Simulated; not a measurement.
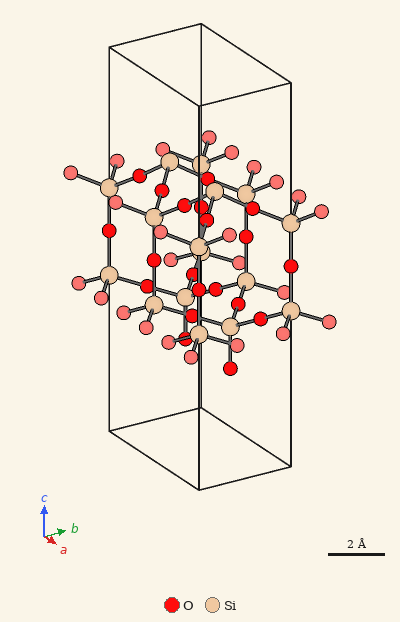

**Figure 1.** The structure as given in the input (ball-and-stick view of the 2 × 1 repeat of the cell, with the vacuum cut short, seen slightly off an axis; neighbours outside the cell are drawn fainter). Near neighbours in the crystal (not all of them lie inside the picture): O has 1 Si at 1.54 Å; Si has 4 O at 1.54 to 1.65 Å; O has 2 Si at 1.54 to 1.65 Å; Si has 3 O at 1.62 Å.

SiO$_{2}$: single-point calculation (part 1 of 3)

The run: single-point calculation of SiO$_{2}$ (slab, 12 atoms in the cell). Method and program: DFT PBE, scalar-relativistic, plane waves, PAW, spin-polarised.

The structure derives from an entry of the Crystallography Open Database. It belongs to a series of runs on one base structure; here: the slab alone at its places under the adsorbate. Figures and captions count atoms from 1; the log counts them from 0 in places.

### Log
```
Engine: dft, x86_64-unknown-linux-gnu
Pseudopotentials: kind: paw
Pseudopotential: O, paw, valence charge 6, recommended cutoff 420 eV (normal), O.paw
Pseudopotential: Si, paw, valence charge 4, recommended cutoff 420 eV (normal), Si.paw
Functional definition: PBE
  parameter kappa = 0.804
  parameter beta = 0.06672455060314922
  exchange = pbe_x(kappa = kappa, mu = beta*pi^2/3)
  correlation = pbe_c(beta = beta)
Crystal: 12 atoms, lattice volume = 541.757 Å³
Basis set: ecut = 420 eV, 10661 PW (Γ), exchange–correlation on 72×72×360 points (8 copies of the dense FFT grid, shifted against one another)
Bands: 45, of which v1, the nominal top of the filled ones, is band 32 counted from 1 (31 counted from 0)
Symmetry: 6 space group operations
k-points: 7 of 36 (time reversal used)
Non-local potential: O, projectors of the file, l = 0: 2, l = 1: 2, l = 2: 1
Non-local potential: Si, projectors of the file, l = 0: 2, l = 1: 2, l = 2: 2
PAW form: soft (Blöchl's): semilocal exchange-correlation on the pseudo side does not see the compensation charge
PAW one-centre angular grid: O, 110 points (default); XC on 64 Gauss nodes
PAW one-centre angular grid: Si, 110 points (default); XC on 64 Gauss nodes
Initial density: superposition of atomic densities (neutral atoms: chi_scale 0, normalization atom)
Starting moments: Σ|m| = 0.56 μB on 1 of 12 sites
Initial wavefunctions: pseudopotential atomic-orbital guess
Functional: x = pbe(κ = 0.804, μ = 0.2195149727645171), c = pbe(β = 0.06672455060314922)
```

Timing: the PBE single point behind this (12 atoms in its input) took 72 s of wall time on 2 threads of Intel Xeon 6975P-C (Granite Rapids), with a peak memory of 1.1 GiB. The command was `dft run input.yaml --threads 2 --pin off --max-ram 4423MiB --backend cpu --events-out ev --progress --plain --runs-dir out`. The host was shared with other jobs. The program was a development build.
